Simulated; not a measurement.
# V_K (0) in a 40-atom cell of KZnF3 (Pm-3m), part 2 of 3

Wanted: the geometry of V_K at charge 0 in KZnF3 (Pm-3m), and the states that it brings. We take a cell of 40 host atoms with 1 K taken out.

Plane-wave PAW DFT, PBEsol; relaxation and single points of a defect supercell.

So far. Step 2 (Relaxing the atoms, PBEsol): After 60 cycles the residual stands at 0.87, against 0.57 at cycle 31 and a least value of 0.096. The cap of 60 cycles in the input ended the loop.

## (3) Relaxation

Level of this step: plane-wave PAW DFT, PBEsol; relaxation of all atoms of a defect supercell.

Random displacements of about 0.05 Å break the site symmetry at the start, so that the relaxation can reach a distorted minimum if there is one. Forces are taken at the zone centre alone. The electron count is odd, so at least one spin is unpaired; this run locks the moment at 1 μB.

The mend: a small smearing, so that levels that cross can share an electron.

File q0_M1.relax_smeared/input.yaml:

```yaml
crystal:
  lattice:
    - [4.0519145, 0.0, 0.0]
    - [0.0, 4.0519145, 0.0]
    - [0.0, 0.0, 4.0519145]
  atoms:
    - { symbol: K, position: [0.0, 0.0, 0.0] }
    - { symbol: Zn, position: [0.5, 0.5, 0.5] }
    - { symbol: F, position: [0.0, 0.5, 0.5] }
    - { symbol: F, position: [0.5, 0.0, 0.5] }
    - { symbol: F, position: [0.5, 0.5, 0.0] }
  supercell: [2, 2, 2]
  defects: [{ vacancy: 35 }]
basis:
  ecutwfc: 420
  xc_grid: 2
hamiltonian:
  xc: pbesol
kpoints:
  mp_grid: { grid: [1, 1, 1] }
magnetization:
  spin_polarized: true
  initial_magnetization: 1
  spin_locking: { lock_magnetization: hard }
scf:
  occupations: { method: fermi_dirac, width: 0.01 }
  max_iter: 60
output:
  forces: true
  charged_corrections: { epsilon: 2.43, static_epsilon: 9.94 }
relax:
  f_tol: 0.02
  max_steps: 80
  random_displacement: { amplitude: 0.05, seed: 5016 }
checkpoint:
  write: "../q0_M1.relax_smeared.run"
  compress: false
  write_wavefunctions: true
  write_every: 100000
```

Command:

```console
dft run input.yaml --threads 2 --pin off --max-ram 3768MiB --backend cpu --events-out ev --progress --plain --runs-dir out
```

Numbers of over 12 decimals in the logs are rounded to 6 here.

Output:

```text
[...]
Crystal: 39 atoms, lattice volume = 532.195 Å³
Basis set: ecut = 420 eV, 10395 PW (Γ), exchange–correlation on 120×120×120 points (8 copies of the dense FFT grid, shifted against one another)
Bands: 203, of which v1, the nominal top of the filled ones, is band 164 counted from 1 (163 counted from 0)
Symmetry: 1 space group operations
k-points: 1
[...]
Starting moments: Σ|m| = 1 μB on 39 of 39 sites
[...]
SCF iter   1: F=—  HF=-56146.768403 eV  |F-HF|=—  |Δ(HF+E_count)|=         —  Δρ=9.58e-2 (↑8.98e-2 ↓9.58e-2)  dr2=1.39e2  dr2_m=5.35e-1  M=1.000 μB ∫|m|=1.070 μB  β_m=0.30  ethr=3.10e-3  ⟨swp⟩=7.0  Hψ=1696  notcnv=0  defer=52
[...]
SCF iter  36: F=-56099.386901 eV  HF=-56099.386901 eV  |F-HF|=7.97e-8  |Δ(HF+E_count)|=   1.19e-7  Δρ=5.12e-6 (↑2.03e-6 ↓5.12e-6)  dr2=2.64e-7  dr2_m=3.31e-8  M=1.000 μB ∫|m|=1.113 μB  ethr=7.60e-10  ⟨swp⟩=2.0  Hψ=738  notcnv=0
SCF 1 converged in 36 iterations: F = -56099.386901 eV  dr2 = 2.64e-7
[...]
relax step   1: F+E_penalty+E_count = -56099.38690103 eV  Δ(F+E_penalty+E_count) = +0.000e0 eV  max|allowed force component| = 7.283e-1 eV/Å  Δτ_max = 0.0000 Å  (36 SCF iters, dr2 threshold 1.00e-5 eV, accepted)
[... the SCF cycles and remarks between the steps are left out from here to the last step ...]
relax step   2: F+E_penalty+E_count = -56099.65326269 eV  Δ(F+E_penalty+E_count) = -2.664e-1 eV  max|allowed force component| = 4.149e-1 eV/Å  Δτ_max = 0.1319 Å  (23 SCF iters, dr2 threshold 3.32e-5 eV, accepted)
relax step   3: F+E_penalty+E_count = -56099.76550887 eV  Δ(F+E_penalty+E_count) = -1.122e-1 eV  max|allowed force component| = 8.039e-3 eV/Å  Δτ_max = 0.0846 Å  (25 SCF iters, dr2 threshold 1.08e-5 eV, accepted)
iter 1 solved again at ethr=6.97e-11 eV; its pass at ethr=3.10e-3 eV (dr2=2.28e-7 eV) is discarded
[...]
SCF iter   7: F=-56099.765509 eV  HF=-56099.765509 eV  |F-HF|=6.11e-10  |Δ(HF+E_count)|=  8.80e-10  Δρ=5.14e-7 (↑3.91e-7 ↓5.14e-7)  dr2=3.85e-9  dr2_m=2.19e-10  M=1.000 μB ∫|m|=1.114 μB  ethr=5.91e-12  ⟨swp⟩=1.0  Hψ=750  notcnv=0
SCF 4 converged in 7 iterations: F = -56099.765509 eV  dr2 = 3.85e-9
relax step   4: F+E_penalty+E_count = -56099.76550902 eV  Δ(F+E_penalty+E_count) = -1.513e-7 eV  max|allowed force component| = 8.051e-3 eV/Å  Δτ_max = 0.0000 Å  (7 SCF iters, accepted)
NSCF: frozen V_eff on 1 k-points
the band table was solved once a step of the walk had ended and its energy, with any forces and stress, was formed, with the checks that follow a solve (1744 applications of the Hamiltonian). They found nothing against the state; [...]
SCF converged after 7 iterations
Stability checked in part: among states of this total moment the steps that led to this state did not find it unstable. No probe was made; neither looks for a lower state of another moment (fixed_total_moment; see scf.lower_state_search)
Magnetization: 1.0000 μB (164.0000 up, 163.0000 down)
Absolute magnetization: 1.1176 μB (∫|ρ↑−ρ↓|, with the PAW one-centre terms)
[...]
Per-site moments (μB) at R_I (Å): [(-0.000294668, 1.174276), (0.050567, 0.828359), (0.028076, 0.844426), [... 36 left out ...]
Free energy (F): -56099.765509 eV
[...]
Internal energy: -56099.740559 eV  (E = F + TS)
E sigma→0 (E₀):  -56099.753034 eV
Entropy (-TS):   -0.024950 eV (-0.640 meV/atom)
Fermi energy:    3.279360 (↑ 5.170342, ↓ 3.279360) eV
[...]
--- Forces (eV/Å), atoms counted from 1 ---
  atom   1  K     -0.00230060    -0.00024052     0.00526163
  atom   2  Zn    -0.00195582    -0.00333444    -0.00027555
  atom   3  F      0.00115862     0.00593410     0.00433447
  atom   4  F     -0.00359587    -0.00009765    -0.00108650
  atom   5  F      0.00098226     0.00266060    -0.00771827
  atom   6  K      0.00804870    -0.00277739    -0.00591764
  atom   7  Zn     0.00107828     0.00054591     0.00387188
  atom   8  F     -0.00023079     0.00504908    -0.00070501
  atom   9  F      0.00038045     0.00190233    -0.00245799
  atom  10  F      0.00008424    -0.00305940    -0.00027781
  atom  11  K     -0.00178055     0.00027489     0.00228748
  atom  12  Zn     0.00266841     0.00298996     0.00190061
  atom  13  F      0.00151170    -0.00139784     0.00647620
  atom  14  F     -0.00475784    -0.00205373    -0.00625323
  atom  15  F     -0.00424010    -0.00212378     0.00789980
  atom  16  K      0.00136491    -0.00008582     0.00019445
  atom  17  Zn    -0.00159816     0.00478808    -0.00065231
  atom  18  F     -0.00142311    -0.00432931    -0.00125328
  atom  19  F      0.00203803    -0.00065177     0.00199682
  atom  20  F      0.00106218    -0.00162998    -0.00790022
  atom  21  K      0.00163273     0.00221041     0.00243514
  atom  22  Zn     0.00383471     0.00224147     0.00130509
  atom  23  F      0.00033303    -0.00478171    -0.00706198
  atom  24  F     -0.00331527    -0.00286447     0.00075387
  atom  25  F     -0.00073981    -0.00124797    -0.00619867
  atom  26  K     -0.00637033     0.00106107    -0.00052807
  atom  27  Zn     0.00244785    -0.00134142     0.00579294
  atom  28  F     -0.00096423     0.00457004    -0.00064876
  atom  29  F     -0.00067009     0.00124173    -0.00373502
  atom  30  F      0.00449474    -0.00539837    -0.00099670
  atom  31  K      0.00057764    -0.00109666    -0.00000735
  atom  32  Zn     0.00472478     0.00078018    -0.00113741
  atom  33  F     -0.00285404     0.00070479    -0.00265075
  atom  34  F      0.00142458     0.00428736     0.00174748
  atom  35  F      0.00173903     0.00169767     0.00441857
  atom  36  Zn     0.00057088    -0.00009436     0.00208850
  atom  37  F      0.00069158    -0.00282501     0.00581678
  atom  38  F     -0.00381478    -0.00276387     0.00138567
  atom  39  F     -0.00233079     0.00120141    -0.00261012
  max |Σ_I F_I| component: 1.05e-4 eV/Å
--- Band table (eV) ---
[...]
--- Relaxed structure (4 steps of the walk, 4 accepted, 0 SCFs on fresh bases) ---
  F+E_penalty+E_count = -56099.76550902 eV   max|allowed force component| = 8.051e-3 eV/Å
  atoms:
    - { symbol: K, position: [0.000522, -0.000797, 0.000123] }
    - { symbol: Zn, position: [0.252893, 0.251763, 0.253147] }
    - { symbol: F, position: [0.000344, 0.247878, 0.249354] }
    - { symbol: F, position: [0.249943, -0.000862, 0.249625] }
    - { symbol: F, position: [0.249569, 0.248407, 0.000739] }
    - { symbol: K, position: [-7.645457338294488e-5, -0.000529, 0.500794] }
    - { symbol: Zn, position: [0.252820, 0.251606, 0.747969] }
    - { symbol: F, position: [0.000282, 0.247813, 0.751512] }
    - { symbol: F, position: [0.249618, -0.000816, 0.751600] }
    - { symbol: F, position: [0.242510, 0.241682, 0.500525] }
    - { symbol: K, position: [0.000500, 0.499133, 0.000316] }
    - { symbol: Zn, position: [0.252854, 0.746728, 0.252975] }
    - { symbol: F, position: [0.000357, 0.750293, 0.248271] }
    - { symbol: F, position: [0.242795, 0.499329, 0.243407] }
    - { symbol: F, position: [0.250632, 0.749896, 0.000229] }
    - { symbol: K, position: [0.000227, 0.499224, 0.500376] }
    - { symbol: Zn, position: [0.252938, 0.746561, 0.747809] }
    - { symbol: F, position: [0.000424, 0.750462, 0.752077] }
    - { symbol: F, position: [0.242469, 0.499066, 0.757840] }
    - { symbol: F, position: [0.241854, 0.756962, 0.500535] }
    - { symbol: K, position: [0.500254, -0.001012, 0.000333] }
    - { symbol: Zn, position: [0.747763, 0.251684, 0.252908] }
    - { symbol: F, position: [0.500324, 0.242011, 0.243435] }
    - { symbol: F, position: [0.751186, -0.000771, 0.249558] }
    - { symbol: F, position: [0.751006, 0.248438, 0.000520] }
    - { symbol: K, position: [0.500685, -0.000905, 0.500461] }
    - { symbol: Zn, position: [0.747708, 0.251788, 0.747899] }
    - { symbol: F, position: [0.500296, 0.241511, 0.758101] }
    - { symbol: F, position: [0.751113, -0.000789, 0.751364] }
    - { symbol: F, position: [0.757729, 0.242000, 0.500447] }
    - { symbol: K, position: [0.500348, 0.499245, 0.000493] }
    - { symbol: Zn, position: [0.747841, 0.746628, 0.252815] }
    - { symbol: F, position: [0.500446, 0.756624, 0.243695] }
    - { symbol: F, position: [0.758131, 0.499131, 0.242687] }
    - { symbol: F, position: [0.750295, 0.749922, 0.000214] }
    - { symbol: Zn, position: [0.747893, 0.746668, 0.747776] }
    - { symbol: F, position: [0.500408, 0.756754, 0.756707] }
    - { symbol: F, position: [0.758387, 0.499226, 0.757854] }
    - { symbol: F, position: [0.758933, 0.756642, 0.500337] }
```

The job ended after 83 s (2 threads of Arm Neoverse V2, shared host; peak memory 0.96 GiB; 2.7 min of CPU time).

Relaxation path:

```tsv
step	energy less that of the first step (eV)	largest force component (eV/Å)
1	0.0000	0.7283
2	-0.2664	0.4149
3	-0.3786	0.0080
4	-0.3786	0.0081
```

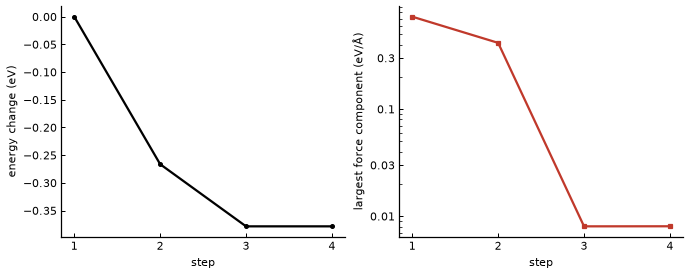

Energy and largest force along the relaxation.

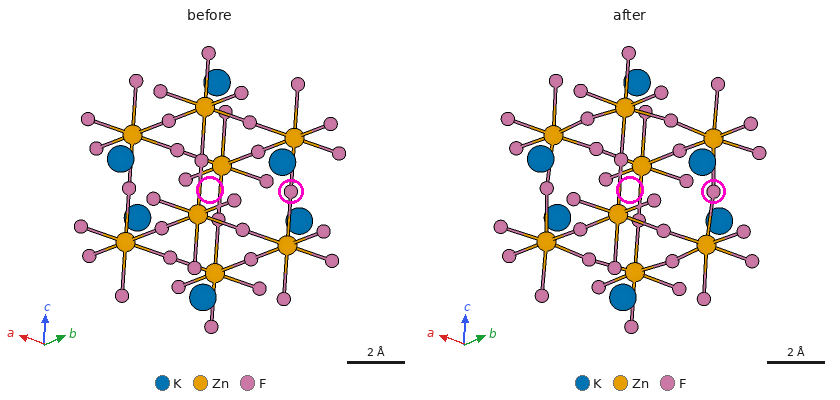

Before and after: the atoms that start within 5 Å of the centre. F20, which moves most, is ringed if it is among them. A ring with no atom in it marks the empty centre.

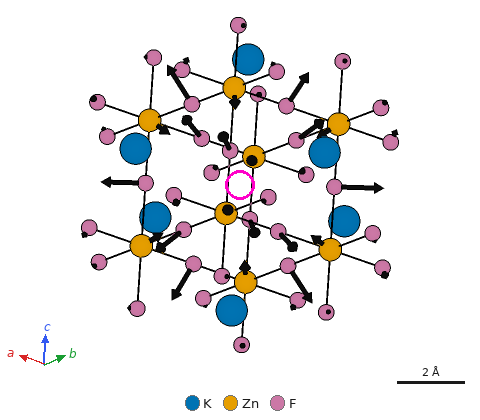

Displacements in the relaxation from the typed sites near the centre, exaggerated, the mean shift taken out; the longest in the cell stands for 0.09 Å. A ring marks the centre wherever it is empty.

The atoms that moved most (Å, from the sites as typed, ahead of the random displacement, the mean shift of all atoms taken out):

```tsv
atom	dx	dy	dz	length
F20	-0.069	0.063	0.001	0.093
F39	0.069	0.060	-0.001	0.092
F34	0.063	-0.001	-0.063	0.089
F38	0.065	0.000	0.060	0.089
F10	-0.064	-0.061	0.001	0.088
F28	-0.001	-0.062	0.062	0.088
F19	-0.064	-0.001	0.060	0.088
F14	-0.061	0.001	-0.057	0.084
```

Final coordinates:

```xyz
39
Lattice="8.1038 0.0000 0.0000 0.0000 8.1038 0.0000 0.0000 0.0000 8.1038" Properties=species:S:1:pos:R:3 pbc="T T T"
K     0.0042   -0.0065    0.0010
Zn    2.0494    2.0402    2.0515
F     0.0028    2.0088    2.0207
F     2.0255   -0.0070    2.0229
F     2.0225    2.0131    0.0060
K    -0.0006   -0.0043    4.0583
Zn    2.0488    2.0390    6.0614
F     0.0023    2.0082    6.0901
F     2.0229   -0.0066    6.0908
F     1.9653    1.9585    4.0562
K     0.0040    4.0449    0.0026
Zn    2.0491    6.0514    2.0501
F     0.0029    6.0802    2.0119
F     1.9676    4.0465    1.9725
F     2.0311    6.0770    0.0019
K     0.0018    4.0456    4.0550
Zn    2.0498    6.0500    6.0601
F     0.0034    6.0816    6.0947
F     1.9649    4.0443    6.1414
F     1.9599    6.1343    4.0562
K     4.0540   -0.0082    0.0027
Zn    6.0597    2.0396    2.0495
F     4.0545    1.9612    1.9728
F     6.0875   -0.0063    2.0224
F     6.0860    2.0133    0.0042
K     4.0575   -0.0073    4.0556
Zn    6.0593    2.0404    6.0608
F     4.0543    1.9572    6.1435
F     6.0869   -0.0064    6.0889
F     6.1405    1.9611    4.0555
K     4.0547    4.0458    0.0040
Zn    6.0604    6.0505    2.0488
F     4.0555    6.1315    1.9749
F     6.1438    4.0449    1.9667
F     6.0803    6.0772    0.0017
Zn    6.0608    6.0509    6.0598
F     4.0552    6.1326    6.1322
F     6.1458    4.0456    6.1415
F     6.1503    6.1317    4.0546
```

The largest force component ends at 0.0081 eV/Å, within the tolerance of 0.02 eV/Å. The energy fell by 0.38 eV, counted from the randomly displaced start.

Neighbours of the ideal centre at the end:

```tsv
atom	distance (Å)
F33	2.939
F37	2.942
F14	2.944
F23	2.949
F20	2.952
F19	2.953
F34	2.954
F39	2.954
F30	2.955
F10	2.956
F38	2.958
F28	2.960
```

[end of part 2 of 3]

[Logs are printed without paths, hosts, clocks, repeated set-up lines and the standing remarks that a program may print on its own settings, such as how far it seeks lower states.]

[Hosts, paths, dates, database ids (printed as entryN), source tags and the programs' standing remarks are cut or masked in the printed files.]

[A defect's name tells the site on which it was built; relaxed atoms can leave that site.]

[For some hosts the program warned that the k-mesh of the response run may be too coarse for force constants and the static dielectric constant; such warnings are not shown here.]
